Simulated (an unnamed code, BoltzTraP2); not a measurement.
# GaAs: band edges, effective masses and transport

How do electrons and holes move in GaAs? Find the band edges, their curvature and the transport coefficients against doping.

Main program and level: unnamed code; DFT LDA, scalar-relativistic, plane waves, PAW.

**What experiment says.**

“Evidence of valence band perturbations in GaAsN/GaAs(001): A combined variable-angle spectroscopic ellipsometry and modulated photoreflectance investigation” (2008, arxiv:0805.2212) reports for GaAs, zincblende, by modulated photoreflectance, low-field lineshape fit (semi-insulating GaAs(001) reference substrate, 300 K): band gap (direct gap E0 at Gamma from PR) 1.418 ± 0.005 eV.

## Step 1: Set-up

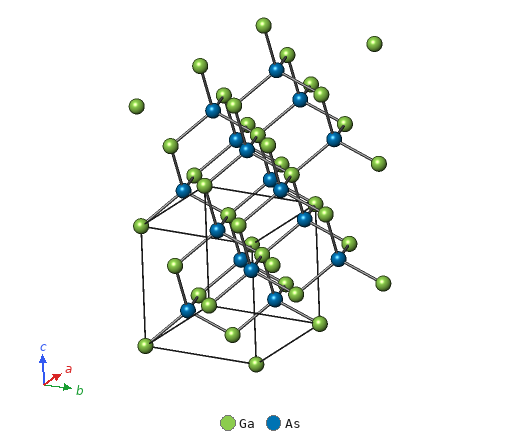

Start, viewed from a free direction; gallium green, arsenic blue. 2×1×2 cells are drawn. This picture shows the conventional cell, with its axes. Bonds to atoms that aren't drawn are left out. Some periodic images of atoms are drawn too.

## Step 2: A first look on a coarse mesh

A coarse mesh with broad smearing shows cheaply whether there is a gap and how far the cell is from rest. The later settings follow from it.

input.yaml

```yaml
crystal:
  lattice:
    - [0.0, 2.82685, 2.82685]
    - [2.82685, 0.0, 2.82685]
    - [2.82685, 2.82685, 0.0]
  atoms:
    - { symbol: Ga, position: [0.0, 0.0, 0.0] }
    - { symbol: As, position: [0.75, 0.75, 0.75] }
kpoints:
  mp_grid: { grid: [6, 6, 6] }
hamiltonian:
  xc: lda
scf:
  occupations: { method: gaussian, width: 0.05 }
output:
  forces: true
  stress: true
  eigenvalues: true
```

Run with:

```
dft run input.yaml --threads 4 --pin off --max-ram 9216MiB --backend cpu --events-out ev --progress --plain --runs-dir out
```

Numbers of over 12 decimals in the logs are rounded to 6 here.

What it wrote:

```text
Engine: dft, x86_64-unknown-linux-gnu
Pseudopotentials: kind: paw
Pseudopotential: Ga, paw, valence charge 13, recommended cutoff 420 eV (normal), Ga.paw
Pseudopotential: As, paw, valence charge 15, recommended cutoff 420 eV (normal), As.paw
Functional definition: SPW92
  exchange = slater_x
  correlation = pw_c
Crystal: 2 atoms, lattice volume = 45.179 Å³
Basis set: ecut = 420 eV, 893 PW (Γ)
Bands: 18, of which v1, the nominal top of the filled ones, is band 14 counted from 1 (13 counted from 0)
Symmetry: 24 space group operations
Space group: F-43m (ITA 216), of the structure as read, at distance tolerance 3.6e-5 Å
k-points: 16 of 216 (time reversal used)
Non-local potential: Ga, projectors of the file, l = 0: 2, l = 1: 2, l = 2: 3, l = 3: 1
Non-local potential: As, projectors of the file, l = 0: 2, l = 1: 2, l = 2: 3, l = 3: 1
PAW form: soft (Blöchl's): semilocal exchange-correlation on the pseudo side does not see the compensation charge
PAW frozen core: Ga, regenerated for the run's functional, and the local potential with it (the file was generated under x = pbe(κ = 0.804, μ = 0.219515), c = pbe(β = 0.066725))
PAW frozen core: As, regenerated for the run's functional, and the local potential with it (the file was generated under x = pbe(κ = 0.804, μ = 0.219515), c = pbe(β = 0.066725))
PAW one-centre angular grid: Ga, 590 points (default); XC on 64 Gauss nodes
PAW one-centre angular grid: As, 590 points (default); XC on 64 Gauss nodes
Initial density: superposition of atomic densities (neutral atoms: chi_scale 0, normalization atom), corrected by the library's trained network
Initial wavefunctions: pseudopotential atomic-orbital guess
Functional: x = slater, c = lda
SCF iter   1: F=—  HF=-8481.265258 eV  |F-HF|=—  |Δ(HF+E_count)|=         —  Δρ=4.65e-3  dr2=5.98e-3  ethr=1.77e-3  ⟨swp⟩=5.9  Hψ=1351  notcnv=0
preconditioner: auto → none  [insulator: Δε(μ)=0.256 eV  Ē_g=15.464 eV  σ=0.050 eV  W_gap=1.00  n_scr=14 (ndim 8)  ℏωp=23.4 eV  f_vac=0.086  D(μ)=0.00/eV (n_scr^D=0)  ε∞_Penn≈3.3]
SCF iter   2: F=—  HF=-8481.262720 eV  |F-HF|=—  |Δ(HF+E_count)|=   2.54e-3  Δρ=2.33e-3  dr2=9.20e-4  ethr=2.13e-5  ⟨swp⟩=2.9  Hψ=680  notcnv=0
SCF iter   3: F=—  HF=-8481.262672 eV  |F-HF|=—  |Δ(HF+E_count)|=   4.82e-5  Δρ=6.18e-4  dr2=1.69e-4  ethr=3.29e-6  ⟨swp⟩=2.0  Hψ=424  notcnv=0
SCF iter   4: F=—  HF=-8481.262595 eV  |F-HF|=—  |Δ(HF+E_count)|=   7.65e-5  Δρ=2.29e-4  dr2=1.07e-5  ethr=6.04e-7  ⟨swp⟩=2.0  Hψ=430  notcnv=0
SCF iter   5: F=—  HF=-8481.262588 eV  |F-HF|=—  |Δ(HF+E_count)|=   7.33e-6  Δρ=1.46e-5  dr2=1.07e-7  ethr=3.81e-8  ⟨swp⟩=2.0  Hψ=368  notcnv=0
SCF iter   6: F=-8481.262588 eV  HF=-8481.262588 eV  |F-HF|=2.29e-9  |Δ(HF+E_count)|=   1.18e-8  Δρ=3.44e-6  dr2=2.81e-9  ethr=3.57e-10  ⟨swp⟩=4.9  Hψ=1151  notcnv=0
SCF 1 converged in 6 iterations: F = -8481.262588 eV  dr2 = 2.81e-9
  greatest PAW one-centre occupation: 0.999 electrons in one spin orbital (limit 2), on the As atom at site 1 (counted from 0), in its partial waves of l = 2
SCF converged after 6 iterations
Free energy (F): -8481.262588 eV
Harris-Foulkes:  -8481.262588 eV  (|F-HF|=2.29e-9)
Internal energy: -8481.262588 eV  (E = F + TS)
E sigma→0 (E₀):  -8481.262588 eV
Entropy (-TS):   -0.000000 eV (-0.000 meV/atom)
Fermi energy:    8.024327 eV
--- Per-component energies (eV) ---
  E_band       = -323.588126
  E_kinetic    = 220.253173
  E_local      = -3927.328788  (includes V_loc(G=0)·N_el)
  E_nonlocal   = -238.470079
  E_hartree    = 1974.001179
  E_xc         = -147.864033
  E_vxc        = -138.327810  (∫ρ·V_xc dr)
  E_paw        = -3666.929817  (= ΣΔE_a)
  E_vpaw       = -187.717285  (= ΣTr[D̂ρ^β])
  E_aug_tail   = -0.000146  (compensation charges beyond the density's cutoff)
  E_ewald      = -2698.727786
  E_core_change = 3.803710  (= ΣΔE_core)
  E_smearing   = -0.000000  (= −TS)
  E_closure    = 0.000000  (closes the sum)
  Σ components = -8481.262588   (vs F -8481.262588, Δ=0.00e0)
--- Forces (eV/Å), atoms counted from 1 ---
  atom   1  Ga    -0.00000000     0.00000000     0.00000000
  atom   2  As     0.00000000    -0.00000000    -0.00000000
  max |Σ_I F_I| component: 2.57e-16 eV/Å
--- Stress (GPa, compression-positive) ---
       -1.928211      -0.000000       0.000000
       -0.000000      -1.928211       0.000000
       -0.000000       0.000000      -1.928211
  P = ⅓ Tr σ = -1.9282 GPa (-19.282 kbar)
--- Band table (eV; the first three rows and the last of 16) ---
  k-point 0: bands = [... 10 lower, -4.9044, 7.8797, 7.8797, 7.8797, 8.1596, 11.5588, 11.5588, 11.5588]
  k-point 1: bands = [... 10 lower, -4.5851, 5.0947, 7.4968, 7.4968, 9.3597, 12.1060, 12.1060, 12.4479]
  k-point 2: bands = [... 10 lower, -3.7605, 2.4399, 6.9495, 6.9495, 8.9393, 12.5264, 12.5264, 14.9653]
  k-point 15: bands = [... 10 lower, -2.3680, 1.1352, 4.5136, 4.6546, 11.0504, 11.2398, 14.8856, 15.1926]
```

Run time: 1.7 s. Hardware: 4 threads of Intel Xeon Platinum 8375C at 2.90GHz (Ice Lake), shared host; peak memory 0.36 GiB; 2.5 s of CPU time.

In the SCF lines HF is the Harris–Foulkes energy and dr2 the Hartree energy of the density residual, in eV; the loop may stop once dr2 is under the threshold and the program's other checks hold. Hψ counts applications of the Hamiltonian.

This step gave:

| Item | Value |
| --- | --- |
| free energy | -8481.2626 eV |
| pressure | -1.928 GPa |
| energy per atom | -4240.6313 eV |
| volume per atom | 22.59 Å³ |
| VBM k | 0, 0, 0 |
| CBM k | 0, 0, 0 |
| gap on the ground-state mesh | 0.2799 eV |
| direct gap on the ground-state mesh | 0.2799 eV |

The cell starts stretched (-1.9 GPa), and the mesh shows a gap of 0.28 eV.

## Step 3: The cell as tabulated

The cell keeps its given size, so that the results do not carry the functional's error in volume. Symmetry or small forces leave the ions in place.

input.yaml, the sections that differ from step 2:

```yaml
kpoints:
  mp_grid: { grid: [12, 12, 12] }
scf:
  occupations: { method: gaussian, width: 0.01 }
output:
  forces: true
  stress: true
  eigenvalues: true
  populations: true
# crystal, hamiltonian: as in step 2
```

What it wrote:

```text
[...]
Crystal: 2 atoms, lattice volume = 45.179 Å³
Basis set: ecut = 420 eV, 893 PW (Γ)
Bands: 18, of which v1, the nominal top of the filled ones, is band 14 counted from 1 (13 counted from 0)
Symmetry: 24 space group operations
[...]
k-points: 72 of 1728 (time reversal used)
[...]
SCF iter   1: F=—  HF=-8481.293476 eV  |F-HF|=—  |Δ(HF+E_count)|=         —  Δρ=5.25e-3  dr2=8.39e-3  ethr=1.77e-3  ⟨swp⟩=6.0  Hψ=6101  notcnv=0
[...]
SCF iter   6: F=-8481.290361 eV  HF=-8481.290361 eV  |F-HF|=4.11e-9  |Δ(HF+E_count)|=  2.95e-10  Δρ=4.47e-6  dr2=4.52e-9  ethr=3.50e-10  ⟨swp⟩=2.9  Hψ=4827  notcnv=0
SCF 1 converged in 6 iterations: F = -8481.290361 eV  dr2 = 4.52e-9
[...]
SCF converged after 6 iterations
Free energy (F): -8481.290361 eV
[...]
Internal energy: -8481.290361 eV  (E = F + TS)
E sigma→0 (E₀):  -8481.290361 eV
Fermi energy:    8.011633 eV
[...]
--- Stress (GPa, compression-positive) ---
       -1.876563       0.000000      -0.000000
       -0.000000      -1.876563       0.000000
       -0.000000       0.000000      -1.876563
  P = ⅓ Tr σ = -1.8766 GPa (-18.766 kbar)
--- Band table (eV; the first three rows and the last of 72) ---
  k-point 0: bands = [... 10 lower, -4.9137, 7.8690, 7.8690, 7.8690, 8.1538, 11.5571, 11.5571, 11.5571]
  k-point 1: bands = [... 10 lower, -4.8321, 6.5788, 7.7549, 7.7549, 9.0736, 11.6924, 11.7259, 11.7259]
  k-point 2: bands = [... 10 lower, -4.5944, 5.0875, 7.4870, 7.4870, 9.3547, 12.1036, 12.1036, 12.4426]
  k-point 71: bands = [... 10 lower, -2.3662, 1.1830, 4.3144, 4.5048, 12.4038, 12.5063, 13.1695, 13.8248]
--- Löwdin populations: 2 sites ---
  site symbol       q [e]
     0     Ga     12.9685
     1     As     14.9915
  spilling = 0.001430 (of n_electrons = 28.000000)
```

Wall time 1.3 s (4 threads); peak memory 0.46 GiB; 4.3 s of CPU time.

Numbers from this step:

| Property | Result |
| --- | --- |
| free energy | -8481.2904 eV |
| pressure | -1.877 GPa |
| energy per atom | -4240.6452 eV |
| gap on the ground-state mesh | 0.2848 eV |
| direct gap on the ground-state mesh | 0.2848 eV |

For the gap on the ground-state mesh, step 2 gave 0.280 eV; this run, with k-mesh 12×12×12 and smearing width 0.01 eV, gives 0.285 eV.

## Step 4: Band mesh and path

Transport needs the bands over the whole zone. They are solved at fixed density on 20×20×20 points, with empty bands.

input.yaml, the sections that differ from step 3:

```yaml
kpoints:
  mp_grid: { grid: [12, 12, 12] }
  band_path:
    path:
      - [[0.0, 0.0, 0.0], [-0.5, -0.5, 0.0], [-0.375, -0.375, 0.25]]
      - [[-0.375, 0.0, 0.375], [0.0, 0.0, 0.0], [0.0, 0.0, 0.5], [-0.5, -0.25, 0.25], [-0.5, -0.5, 0.0]]
    npoints: 8
scf:
  occupations: { method: gaussian, width: 0.01 }
  n_extra_bands: 8
output:
  eigenvalues: true
  boltztrap: { nscf_kmesh: [20, 20, 20] }
checkpoint:
  read: start.run
  write: ck
  compress: false
  write_wavefunctions: false
  write_every: 100000
# crystal, hamiltonian: as in step 3
```

What it wrote:

```text
[...]
Crystal: 2 atoms, lattice volume = 45.179 Å³
Basis set: ecut = 420 eV, 893 PW (Γ)
Bands: 22, of which v1, the nominal top of the filled ones, is band 14 counted from 1 (13 counted from 0)
Symmetry: 24 space group operations
[...]
k-points: 72 of 1728 (time reversal used)
[...]
Stability of the state it starts from, as read at its close in the unpolarized treatment: not read negative (Ritz values of 1 − χ₀K, real part plus size of imaginary part, from 1.0 to 1.6, by its mixing steps under the symmetry group of the SCF that read it)
[...]
iter 1 solved again at ethr=5.21e-7 eV; its pass at ethr=3.10e-3 eV (dr2=1.46e-4 eV) is discarded
SCF iter   1: F=—  HF=-8481.290362 eV  |F-HF|=—  |Δ(HF+E_count)|=         —  Δρ=4.69e-6  dr2=4.83e-9  ethr=5.21e-7  ⟨swp⟩=2.8  Hψ=11433  notcnv=0
eigensolver tolerance schedule: the retry pair's looser diagonalisation over-reported the residual by 30220.53 of it (diagonalisation noise at an unbounded share of the residual, at the tolerance the schedule requests for it); recorded, not acted on — ethr = c·dr2/N_el stays at c = 1.0e-1
[...]
SCF iter   2: F=—  HF=-8481.290361 eV  |F-HF|=—  |Δ(HF+E_count)|=   8.47e-7  Δρ=1.91e-6  dr2=1.15e-9  ethr=1.72e-11  ⟨swp⟩=3.8  Hψ=4595  notcnv=0
SCF iter   3: F=-8481.290361 eV  HF=-8481.290361 eV  |F-HF|=2.00e-11  |Δ(HF+E_count)|=  4.07e-10  Δρ=9.87e-7  dr2=2.43e-10  ethr=4.10e-12  ⟨swp⟩=1.3  Hψ=4410  notcnv=0
SCF 1 converged in 3 iterations: F = -8481.290361 eV  dr2 = 2.43e-10
[...]
NSCF: frozen V_eff on 50 k-points
[...]
SCF converged after 3 iterations
Free energy (F): -8481.290361 eV
[...]
Internal energy: -8481.290361 eV  (E = F + TS)
E sigma→0 (E₀):  -8481.290361 eV
Fermi energy:    8.011621 eV
[...]
--- Band table (eV; the first three rows and the last of 72) ---
  k-point 0: bands = [... 10 lower, -4.9137, 7.8690, 7.8690, 7.8690, 8.1538, 11.5571, 11.5571, 11.5571, ... 4 higher]
  k-point 1: bands = [... 10 lower, -4.8321, 6.5788, 7.7549, 7.7549, 9.0736, 11.6924, 11.7259, 11.7259, ... 4 higher]
  k-point 2: bands = [... 10 lower, -4.5944, 5.0875, 7.4870, 7.4870, 9.3547, 12.1036, 12.1036, 12.4426, ... 4 higher]
  k-point 71: bands = [... 10 lower, -2.3662, 1.1830, 4.3144, 4.5048, 12.4038, 12.5063, 13.1695, 13.8248, ... 4 higher]
```

The job ended after 3.6 s (4 threads; peak memory 0.46 GiB; 13 s of CPU time).

The electronic bands at the labelled points (eV, zero at the Fermi level of the run; v1 is the highest filled band, c1 the lowest empty one):

```csv
point,v3,v2,v1,c1,c2,c3,c4
Γ,-0.14,-0.14,-0.14,0.14,3.54,3.54,3.54
X,-7.01,-2.83,-2.83,1.21,1.42,9.90,9.90
U,-6.83,-4.03,-2.41,1.71,4.41,7.68,7.85
jump to K,-6.83,-4.03,-2.41,1.71,4.41,7.68,7.85
Γ,-0.14,-0.14,-0.14,0.14,3.54,3.54,3.54
L,-6.83,-1.29,-1.29,0.70,4.45,4.45,7.43
W,-6.83,-3.70,-3.51,4.39,4.50,5.16,5.81
X,-7.01,-2.83,-2.83,1.21,1.42,9.90,9.90
```

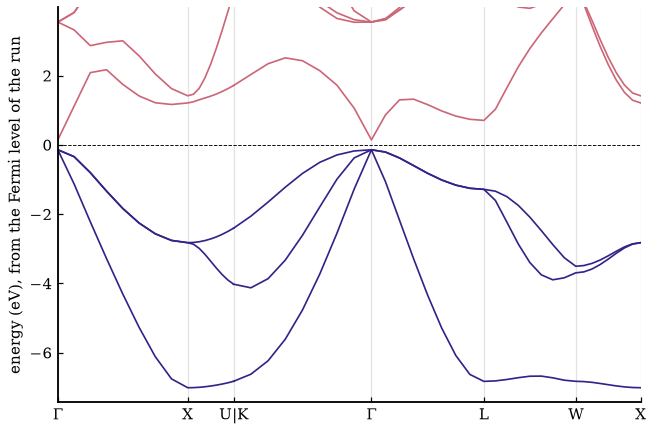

Electronic bands along the path; lines of filled and empty bands in two colours.

The path shows a direct gap of 0.28 eV (valence top at Γ, conduction bottom at Γ).

## Step 5: Curvature at the band edges

The curvature is taken from levels at small steps around each extremum, in 13 directions and at two step lengths.

input.yaml, the sections that differ from step 4:

```yaml
kpoints:
  mp_grid: { grid: [12, 12, 12] }
output:
  eigenvalues: true
  eigenstates:
    kpoints:
      - [0.0, 0.0, 0.0]
      - [0.0, 0.003599257, 0.003599257]
      - [0.003599257, 0.0, 0.003599257]
      - [0.003599257, 0.003599257, 0.0]
      - [0.002545059, 0.002545059, 0.005090118]
      - [-0.002545059, 0.002545059, 0.0]
      - [0.002545059, 0.005090118, 0.002545059]
      - [-0.002545059, 0.0, 0.002545059]
      [... 151 more points cut here ...]
# crystal, hamiltonian, scf, checkpoint: as in step 4
```

What it wrote:

```text
[...]
Crystal: 2 atoms, lattice volume = 45.179 Å³
Basis set: ecut = 420 eV, 893 PW (Γ)
Bands: 22, of which v1, the nominal top of the filled ones, is band 14 counted from 1 (13 counted from 0)
Symmetry: 24 space group operations
[...]
k-points: 72 of 1728 (time reversal used)
[...]
SCF iter   3: F=-8481.290361 eV  HF=-8481.290361 eV  |F-HF|=2.00e-11  |Δ(HF+E_count)|=  4.07e-10  Δρ=9.87e-7  dr2=2.43e-10  ethr=4.10e-12  ⟨swp⟩=1.3  Hψ=4410  notcnv=0
SCF 1 converged in 3 iterations: F = -8481.290361 eV  dr2 = 2.43e-10
[...]
SCF converged after 3 iterations
Free energy (F): -8481.290361 eV
[...]
Internal energy: -8481.290361 eV  (E = F + TS)
E sigma→0 (E₀):  -8481.290361 eV
Fermi energy:    8.011621 eV
[...]
--- Band table (eV; the first three rows and the last of 72) ---
  k-point 0: bands = [... 10 lower, -4.9137, 7.8690, 7.8690, 7.8690, 8.1538, 11.5571, 11.5571, 11.5571, ... 4 higher]
  k-point 1: bands = [... 10 lower, -4.8321, 6.5788, 7.7549, 7.7549, 9.0736, 11.6924, 11.7259, 11.7259, ... 4 higher]
  k-point 2: bands = [... 10 lower, -4.5944, 5.0875, 7.4870, 7.4870, 9.3547, 12.1036, 12.1036, 12.4426, ... 4 higher]
  k-point 71: bands = [... 10 lower, -2.3662, 1.1830, 4.3144, 4.5048, 12.4038, 12.5063, 13.1695, 13.8248, ... 4 higher]
```

Run time: 2.7 s. Hardware: 4 threads; peak memory 0.46 GiB; 9.8 s of CPU time.

Numbers from this step:

* gap: 0.2848 eV
* least direct gap at the extrema: 0.2848 eV

Principal masses from central differences at 0.008 and 0.03 1/Å; none where several bands meet, where no mass tensor could be fitted or where the gap at the point is too small for a parabola. Band extrema:

```csv
band,point,k1,k2,k3,valleys in the zone,degeneracy,E - E_VBM (eV),direct gap there (eV),m1 (m_e),m2 (m_e),m3 (m_e),DOS mass of one valley (m_e),conductivity mass (m_e),non-parabolicity (1/eV)
conduction,Γ,0,0,0,1,1,0.2848,0.2848,0.0175,0.0175,0.0175,0.0175,0.0175,3.2
conduction,L,0,0,-0.5,4,1,0.8478,1.991,0.0965,0.0965,1.72,0.252,0.141,0.48
valence,Γ,0,0,0,1,3,0,0.2848,-,-,-,-,-,-
```

Cartesian directions of the cell. Directional masses, by row:

```csv
band,point,branch from the edge,offset from the edge (eV),m along 100 (m_e),m along 010 (m_e),m along 001 (m_e),m along 110 (m_e),m along 101 (m_e),m along 011 (m_e),m along 111 (m_e)
conduction,Γ,1,0,0.0175,0.0175,0.0175,0.0175,0.0175,0.0175,0.0175
conduction,L,1,0,0.141,0.141,0.141,0.26,0.0965,0.0965,0.108
valence,Γ,1,0,0.342,0.342,0.342,2.44,2.44,2.44,0.803
valence,Γ,2,0,0.342,0.342,0.342,0.342,0.342,0.342,0.803
valence,Γ,3,0,0.0175,0.0175,0.0175,0.0168,0.0168,0.0168,0.0165
```

Band alignment, in eV, zero at the valence-band maximum:

```csv
,energy (eV)
conduction Γ,0.28
conduction L,0.85
valence Γ,0.00
valence Γ,0.00
valence Γ,0.00
```

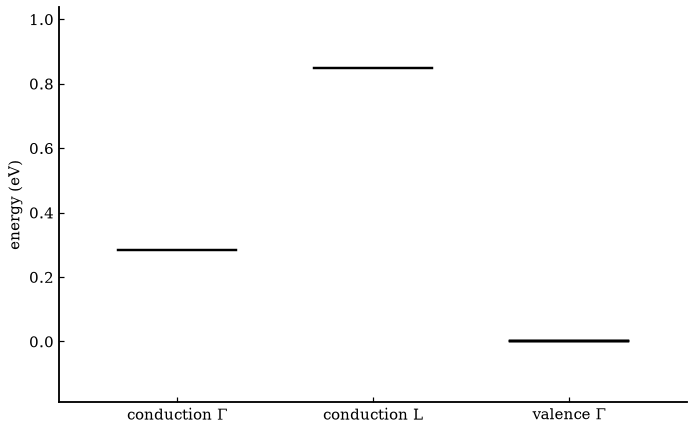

Band alignment.

The refined gap is 0.285 eV, within a few meV of the value on the ground-state mesh. The valence top is threefold here, which spin–orbit coupling would split.

[end of part 1 of 2]

[Launcher and loader lines and one remark on files are left out of these logs.]

[Logs are printed without paths, hosts, clocks, repeated set-up lines and the standing remarks that a program may print on its own settings, such as how far it seeks lower states.]

[Hosts, paths, dates, database ids (printed as entryN), source tags and the programs' standing remarks are cut or masked in the printed files.]
